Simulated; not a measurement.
# Where B_Be puts its levels in the gap of LiBeBO3 (P-1)

Aim: at which Fermi levels does B_Be in LiBeBO3 (P-1) change its charge? The model is a cell of 96 host atoms with 1 Be taken out and 1 B put in.

Method: place-levels on PBEsol runs: charge-transition levels and formation energies with image-charge correction and potential alignment at the atomic sites; PAW set soft_1.

### Step 1. Set-up

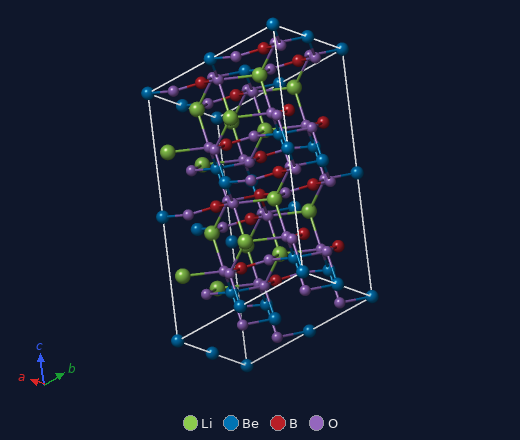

The starting structure, seen slightly off an axis (lithium green, beryllium blue, boron red, oxygen purple). Bonds to atoms that aren't drawn are left out. Some periodic images of atoms are drawn too.

The cell holds 96 atoms: 16 Li, 15 Be, 17 B and 48 O. Its edges and angles: a = 9.233 Å, b = 9.349 Å, c = 11.702 Å, α = 68.2°, β = 72.1°, γ = 61.1°. It derives from LiBeBO3 (space group P-1). Nearest the centre at fractional (0.679, 0.364, 0.422): B51 at 0.00 Å, O79 at 1.57 Å, O57 at 1.62 Å, O59 at 1.66 Å, O72 at 1.72 Å, Be64 at 2.34 Å, B18 at 2.60 Å, B53 at 2.65 Å.

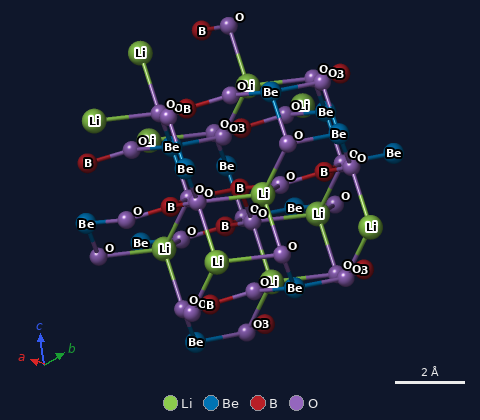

The atoms within 5 Å of the centre.

Screening for the image-charge correction: ε∞ = principal values (2.58, 2.85, 2.88), ε0 = principal values (5.65, 5.83, 6.81), computed on the host (DFPT, PBEsol).

The cell's shortest repeat is 9.2 Å.

### Step 2. The runs of each charge state

Levels follow from differences of total energies between charge states, each relaxed by itself.

Each atom starts 0.05 Å or so off its site in a random direction. Forces are taken at one point at (¼, ¼, ¼). The cell holds 1 electron fewer than the neutral one, with a uniform background that keeps it neutral on the whole.

The sampling was tested on the host first: at the k-points planned (1x1x1 shifted 0.25 0.25 0.25) its energy lies 0.000 eV an atom from the dense-mesh value, under the bound of 0.02 eV set for this test; that bounds the host's error, not the defect's.

One state's input; the others differ in charge, spin, start and seed, and in occupations where the table says so.

The input, qp1.relax/input.yaml:

```yaml
crystal:
  lattice:
    - [4.61668045, -0.00276014, 0.00357639]
    - [2.2582644, 4.09288163, -0.02612399]
    - [1.79108781, 1.52751063, 5.35662303]
  atoms:
    - { symbol: Li, position: [0.74320248, 0.13002834, 0.66278072] }
    - { symbol: Li, position: [0.25679752, 0.86997166, 0.33721928] }
    - { symbol: Be, position: [0.35708613, 0.72730762, 0.84405118] }
    - { symbol: Be, position: [0.64291387, 0.27269238, 0.15594882] }
    - { symbol: B, position: [0.0697098, 0.40312346, 0.76949273] }
    - { symbol: B, position: [0.9302902, 0.59687654, 0.23050727] }
    - { symbol: O, position: [0.33005692, 0.09934023, 0.76045475] }
    - { symbol: O, position: [0.66994308, 0.90065977, 0.23954525] }
    - { symbol: O, position: [0.1231854, 0.69092262, 0.70788961] }
    - { symbol: O, position: [0.8768146, 0.30907738, 0.29211039] }
    - { symbol: O, position: [0.74216276, 0.42321668, 0.83961375] }
    - { symbol: O, position: [0.25783724, 0.57678332, 0.16038625] }
  supercell: [2, 2, 2]
  defects: [{ substitution: { at: 50, symbol: B } }]
total_charge: 1
basis:
  ecutwfc: 420
  xc_grid: 2
hamiltonian:
  xc: pbesol
  pseudopotentials: { kind: paw, paw: { folder: soft_1 }, xc_functional: pbe }
kpoints:
  mp_grid: { grid: [1, 1, 1], shift: [0.25, 0.25, 0.25] }
scf:
  occupations: { method: fixed }
  max_iter: 100
output:
  forces: true
  charged_corrections:
    epsilon: [[2.82, -0.01, -0.08], [-0.01, 2.88, -0.01], [-0.08, -0.01, 2.61]]
    static_epsilon: [[5.74, -0.09, 0.01], [-0.09, 5.74, 0.04], [0.01, 0.04, 6.81]]
relax:
  f_tol: 0.02
  max_steps: 80
  random_displacement: { amplitude: 0.05, seed: 4169 }
checkpoint:
  write: "../qp1.relax.run"
  compress: false
  write_wavefunctions: true
  write_every: 100000
```

The run is started by

```bash
> dft run input.yaml --threads 4 --pin off --max-ram 7536MiB --backend cpu --events-out ev --progress --plain --runs-dir out
```

Defect states can disperse in a cell of this size, so the energy is taken again at a 2×2×2 shifted mesh, on the relaxed structure.

The run of this state that the levels use, under PBEsol:

The input, qp1.point/input.yaml:

```yaml
crystal:
  checkpoint: "../qp1.relax.run"
  host: checkpoint
total_charge: 1
basis:
  ecutwfc: 420
  xc_grid: 2
hamiltonian:
  xc: pbesol
  pseudopotentials: { kind: paw, paw: { folder: soft_1 }, xc_functional: pbe }
kpoints:
  mp_grid: { grid: [2, 2, 2], shift: [0.5, 0.5, 0.5] }
scf:
  occupations: { method: fermi_dirac, width: 0.01 }
  max_iter: 100
output:
  forces: true
  eigenvalues: true
  charged_corrections:
    epsilon: [[2.82, -0.01, -0.08], [-0.01, 2.88, -0.01], [-0.08, -0.01, 2.61]]
    static_epsilon: [[5.74, -0.09, 0.01], [-0.09, 5.74, 0.04], [0.01, 0.04, 6.81]]
    defect_position: [0.678543, 0.363654, 0.422026]
  eigenstates: { localisation: true }
  populations: true
  band_densities: [{ bands: [v1, v1] }, { bands: [c1, c1] }]
  write_density: true
  write_potential: true
  volumetric_format: npy
  elf: true
checkpoint:
  read: "../qp1.relax.run"
  write: "../qp1.point.run"
  compress: false
  write_wavefunctions: false
  write_every: 100000
```

Relaxations under PBEsol at one point at (¼, ¼, ¼); times on 4 threads of Arm Neoverse V1, shared host:

```tsv
charge	moment (μB)	occupations	outcome	steps	largest displacement against the far atoms (Å)	time
0	1	fixed	converged	8	0.36	3.1 min
+1	0	fixed	converged	8	0.16	97 s
```

Single points under PBEsol at a 2×2×2 shifted mesh; times on 4 threads of Arm Neoverse V1, shared host:

```tsv
charge	moment (μB)	occupations	outcome	time
0	1	fermi-dirac	converged	3.6 min
+1	0	fermi-dirac	converged	91 s
```

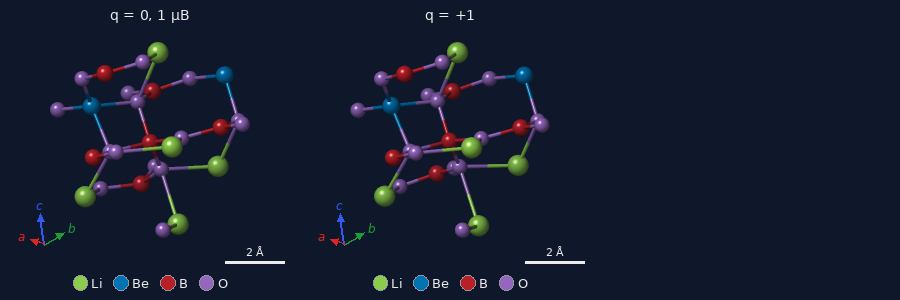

The structures near the centre after relaxation with PBEsol, by charge.

Distances (Å) from B51 to the nearest atoms after relaxation with PBEsol:

```tsv
charge	moment (μB)	1.	2.	3.	4.	5.	6.
0	1	O 1.44	O 1.46	O 1.54	O 1.55	Be 2.34	B 2.56
+1	0	O 1.45	O 1.48	O 1.52	O 1.54	Be 2.33	B 2.54
```

### Step 3. place-levels, PBEsol

A charged cell interacts with its images and the background, and its potential has another zero than the host's. place-levels removes the first by a point-charge model, screened by the static dielectric constant since the ions have relaxed around the charge, and the second by comparing potentials at atoms far from the defect.

The host is a run of the defect-free crystal in the same cutoffs, grids and k-points, so that basis and sampling errors cancel in part in the differences. The host is run in a cell of 12 atoms on a matching mesh. Its band edges are searched through the zone by a band path, so the gap is smaller than, or equal to, that on the mesh. Chemical potentials are energies per atom of Be (hcp) and B (alpha-rhombohedral (B12)), run with the same functional and cutoff.

The input, levels.point.yaml:

```yaml
host:
  run: host.point.run
states: [q0_M1.point.run, qp1.point.run]
geometry_from:
  q0_M1.point.run: q0_M1.relax.run
  qp1.point.run: qp1.relax.run
  host.point.run: host.relax.run
chemical_potentials:
  Be:
    energy: -90.352564
    dataset: "<sha256 of the dataset>"
  B:
    energy: -152.669504
    dataset: <sha256 of the dataset>
epsilon:
  - [2.82, -0.01, -0.08]
  - [-0.01, 2.88, -0.01]
  - [-0.08, -0.01, 2.61]
static_epsilon:
  - [5.74, -0.09, 0.01]
  - [-0.09, 5.74, 0.04]
  - [0.01, 0.04, 6.81]
vertical:
  - { from: qp1.point.run, to: qp1.point_neutral.run }
```

The run is started by

```bash
> dft place-levels levels.point.yaml -- --threads 4 --pin off --max-ram 7536MiB
```

Numbers of over 12 decimals in the logs are rounded to 6 here.

The log of the run:

```text
[... repeated set-up lines and file paths are left out, and long positions are rounded to six places ...]
(+1/0) 4.871 eV above the valence edge, 1.266 eV under the conduction edge
formation energy of charge +1: -1.025 eV with the Fermi level at the valence edge
formation energy of charge 0: +3.846 eV with the Fermi level at the valence edge
vertical +1 to 0: no energy, since no alignment is typed
  the change from vertical[0].from (qp1.point.run) to vertical[0].to (qp1.point_neutral.run): by its potential at epsilon [[2.82, -0.01, -0.08], [-0.01, 2.88, -0.01], [-0.08, -0.01, 2.61]] it stands at 0.511 0.276 0.468, with an rms radius of about 4.2 Å (1.7 [...]
  edges by pbesol, gap 6.137 eV; the host is sampled to repeats of 18.90 Å
  the defect's cells are sampled to repeats of 18.90 Å, like sampling
  charge +1: -34245.6264 eV with its correction of +0.367 eV, at epsilon [[5.74, -0.09, 0.01], [-0.09, 5.74, 0.04], [0.01, 0.04, 6.81]], aligned at sites: +0.0049 eV, mean over 52 atomic sites at or beyond 4.62 Å from the defect at [0.6785, 0.3637, 0.4220], [...]
  charge 0: +0.000 eV for its dipole among its images, +0.151 omitted
  of states[1] (qp1.point.run): it parts from the run at its places by a charge that spreads by about 2.3 Å along one vector (1.4 Å or more is wide), by its potential at epsilon [[2.82, -0.01, -0.08], [-0.01, 2.88, -0.01], [-0.08, -0.01, 2.61]], taken for [...]
  of states[0] (q0_M1.point.run): the far atoms show a dipole or second moment of the defect's charge, for which the correction takes or leaves out 0.151 eV: further moments aren't read, and the relaxed atoms' own pattern can pass for one, so compare a larger [...]
  of vertical[0].from (qp1.point.run): its displacements don't fall off away from the defect: farther atoms stand 0.031 Å off the host's places. [...]
  vertical[0].to (qp1.point_neutral.run): levels filled in part (TS 0.003 eV): its energy is of no whole electron's
  of vertical[0].to (qp1.point_neutral.run): its displacements don't fall off away from the defect: farther atoms stand 0.031 Å off the host's places. [...]
```

It took 0.25 s on 4 threads of Arm Neoverse V1, shared host.

Under PBEsol the gap is 6.14 eV, (+1/0) 4.87 eV.

Levels between the charges placed, in eV above the valence top:

```tsv
	gap (eV)	(+1/0)
PBEsol	6.14	4.87
```

Corrections by state:

```tsv
charge	moment (μB)	image terms and alignment (eV)	band filling (eV)	ε used	over the lowest of its charge, as the program ranks them, band filling apart (eV)
+1	0.0	0.367	-	principal values (5.65, 5.83, 6.81)	0.000
0	1.0	0.000	-	-	0.000
```

The charged structures listed were also run neutral, and place-levels reads from each pair, by the potential or the spins, how wide the charge is by which they differ; that can be the carrier of either run.

```tsv
charge	rms radius (Å)	spread where it is widest against the cell (Å)	wide from (Å)	reading
+1	4.2	2.26	1.37	wide
```

The neutral runs of these pairs need not share the spin of the lowest neutral state, and very wide values only mean spread over the cell.

From the program's caveats on the states, each cut to its opening words:

- charge +1: it parts from the run at its places by a charge that spreads by about 2.3 Å along one vector (1.4 Å or more is wide), by its potential at epsilon [[2.82, [...]
- charge +1: its displacements don't fall off away from the defect: farther atoms stand 0.031 Å off the host's places
- charge 0 (1 μB): the far atoms show a dipole or second moment of the defect's charge, for which the correction takes or leaves out 0.151 eV: further moments aren't read, and [...]
- charge 0 (1 μB): its displacements don't fall off away from the defect: farther atoms stand 0.039 Å off the host's places

Chemical potentials of the elements' reference phases, run alike. Formation energies (elemental references), with the Fermi level at the valence top and at the conduction bottom (gap 6.14 eV):

```tsv
charge	at valence top (eV)	at conduction bottom (eV)	correction included (eV)
+1	-1.03	5.11	0.37
0	3.85	3.85	0.00
```

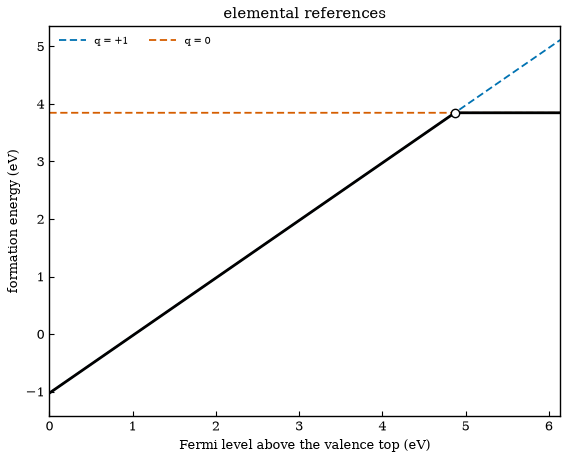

Formation energy against Fermi level; the thick line follows the lowest charge state and circles mark the transition levels.

The charge transition levels (eV, zero at the valence-band top of the host):

```tsv
	conduction bottom	valence top
B_Be	6.14	0.00
```

```tsv
	level	energy (eV)
B_Be	(+1/0)	4.87
```

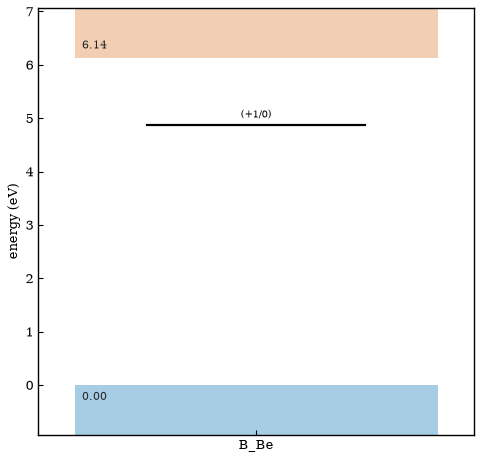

Charge transition levels. Shaded: valence and conduction bands.

### Step 4. Effect of the sampling

The relaxations' own energies give the levels at their sampling, for comparison.

The input, levels.relax_mesh.yaml:

```yaml
host:
  run: host.relax.run
states: [q0_M1.relax.run, qp1.relax.run]
chemical_potentials:
  Be:
    energy: -90.352564
    dataset: "<sha256 of the dataset>"
  B:
    energy: -152.669504
    dataset: <sha256 of the dataset>
```

The run is started by

```bash
> dft place-levels levels.relax_mesh.yaml -- --threads 4 --pin off --max-ram 7536MiB
```

The log of the run:

```text
(+1/0) 4.863 eV above the valence edge, 1.274 eV under the conduction edge
formation energy of charge +1: -1.022 eV with the Fermi level at the valence edge
formation energy of charge 0: +3.841 eV with the Fermi level at the valence edge
  edges by pbesol, gap 6.136 eV; the host is sampled to repeats of 9.45 Å
[... the lines on each state left out ...]
```

The job ended after 0.1 s (4 threads).

Levels between neighbouring charges, in eV above the valence top:

```tsv
	gap (eV)	(+1/0)
one point at (¼, ¼, ¼)	6.14	4.86
a 2×2×2 shifted mesh	6.14	4.87
```

Going from one point at (¼, ¼, ¼) to a 2×2×2 shifted mesh moves the levels that carry no band-filling term by up to 0.01 eV and formation energies against the elements by up to 0.01 eV.

### Step 5. Placing the levels, r2SCAN

r2SCAN on the same structure is run to see how far the result rests on the functional, though not on the errors that semilocal functionals share; the sampling changes too, to one point at (¼, ¼, ¼), so differences hold both changes.

qp1.r2scan/input.yaml, as its differences from qp1.point/input.yaml of step 2:

```diff
@@ -5,9 +5,9 @@
 basis:
-  ecutwfc: 420
+  ecutwfc: 500
   xc_grid: 2
 hamiltonian:
-  xc: pbesol
-  pseudopotentials: { kind: paw, paw: { folder: soft_1 }, xc_functional: pbe }
+  xc: r2scan
+  pseudopotentials: { kind: paw, paw: { folder: soft_1 } }
 kpoints:
-  mp_grid: { grid: [2, 2, 2], shift: [0.5, 0.5, 0.5] }
+  mp_grid: { grid: [1, 1, 1], shift: [0.25, 0.25, 0.25] }
 scf:
@@ -30,4 +30,3 @@
 checkpoint:
-  read: "../qp1.relax.run"
-  write: "../qp1.point.run"
+  write: "../qp1.r2scan.run"
   compress: false
```

The job ended after 44 s (4 threads; peak memory 2.1 GiB).

The input, levels.r2scan.yaml:

```yaml
host:
  run: host.r2scan.run
states: [q0_M1.r2scan.run, qp1.r2scan.run]
geometry_from:
  q0_M1.r2scan.run: q0_M1.relax.run
  qp1.r2scan.run: qp1.relax.run
  host.r2scan.run: host.relax.run
chemical_potentials:
  Be:
    energy: -93.340556
    dataset: "<sha256 of the dataset>"
  B:
    energy: -156.554104
    dataset: <sha256 of the dataset>
```

The run is started by

```bash
> dft place-levels levels.r2scan.yaml -- --threads 4 --pin off --max-ram 7536MiB
```

The log of the run:

```text
(+1/0) 5.280 eV above the valence edge, 1.688 eV under the conduction edge
formation energy of charge +1: -1.025 eV with the Fermi level at the valence edge
formation energy of charge 0: +4.255 eV with the Fermi level at the valence edge
  edges by r2scan, gap 6.968 eV; the host is sampled to repeats of 9.45 Å
[... the lines on each state left out ...]
```

Run time: 0.18 s. Hardware: 4 threads.

Under r2SCAN the gap is 6.97 eV, (+1/0) 5.28 eV.

### Step 6. Another choice

The levels are placed again with one choice changed, to see how much they rest on it.

The input, levels.try0.yaml:

```yaml
host:
  run: host.point.run
states: [q0_M1.point.run, qp1.point.run]
geometry_from:
  q0_M1.point.run: q0_M1.relax.run
  qp1.point.run: qp1.relax.run
  host.point.run: host.relax.run
chemical_potentials:
  Be:
    energy: -90.352564
    dataset: "<sha256 of the dataset>"
  B:
    energy: -152.669504
    dataset: <sha256 of the dataset>
epsilon: 3.68
static_epsilon: 8.08
vertical:
  - { from: qp1.point.run, to: qp1.point_neutral.run }
```

The run is started by

```bash
> dft place-levels levels.try0.yaml -- --threads 4 --pin off --max-ram 7536MiB
```

The log of the run:

```text
(+1/0) 4.937 eV above the valence edge, 1.200 eV under the conduction edge
formation energy of charge +1: -1.092 eV with the Fermi level at the valence edge
formation energy of charge 0: +3.846 eV with the Fermi level at the valence edge
vertical +1 to 0: no energy, since no alignment is typed
  edges by pbesol, gap 6.137 eV; the host is sampled to repeats of 18.90 Å
[... the lines on each state left out ...]
```

Wall time 0.25 s (4 threads).

The change: dielectric constants a third too high.

Levels in eV above the valence top; the changed ones are not the defect's:

```tsv
	gap (eV)	(+1/0)
changed	6.14	4.94
as set up	6.14	4.87
```

The largest shift is 0.07 eV.

### Step 7. Cost and result

Levels between neighbouring charges, in eV above each run's own valence top:

```tsv
	gap (eV)	(+1/0)	CPU time a state at this stage (restarts are quicker than cold starts)
PBEsol, 2×2×2 shifted mesh	6.14	4.87	9.5 min
r2SCAN on PBEsol structures, (¼, ¼, ¼)	6.97	5.28	5.4 min
```

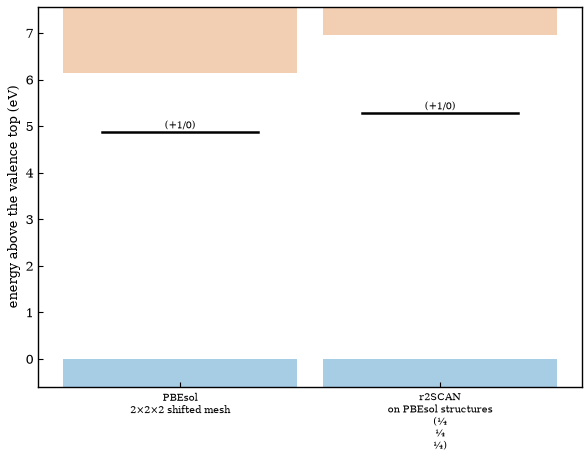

Levels between stable charges at each rung, each against its own band edges (shaded).

### Step 8. Summary of results

* gap of the host: 6.14 eV (PBEsol)
* level (plus 1/0): 4.87 eV above the valence top
* lowest of the charges placed, just above the valence top (0.02 eV): +1
* lowest of the charges placed, just below the conduction bottom (0.02 eV): 0
* lowest formation energy at mid-gap of the charges run, elemental references: 2.04 eV

In words: Of the charges placed (0 and +1), the lowest changes at 4.87 eV (+1/0) above the valence top, in a gap of 6.14 eV. Charges above +1 and below 0 were not placed, so these runs say nothing of levels that involve them. States placed: +1 at 0 μB; 0 at 1 μB. Other spin states or structures, where not listed, weren't placed. Going from one point at (¼, ¼, ¼) to a 2×2×2 shifted mesh moves the levels that carry no band-filling term by up to 0.01 eV and formation energies against the elements by up to 0.01 eV. What this leaves open: PBEsol makes the gap too small and tends to spread out bound carriers; where a gas molecule sets a chemical potential or the host's formation energy, its binding is uncorrected.

[Logs are printed without paths, hosts, clocks, repeated set-up lines and the standing remarks that a program may print on its own settings, such as how far it seeks lower states.]

[Hosts, paths, dates, database ids (printed as entryN), source tags and the programs' standing remarks are cut or masked in the printed files.]

[Where a table of states has a column of steps, it counts the stored structures, which are thinned; the runs took as many ionic steps or more.]

[A defect's name tells the site on which it was built; relaxed atoms can leave that site.]

[For some hosts the program warned that the k-mesh of the response run may be too coarse for force constants and the static dielectric constant; such warnings are not shown here.]
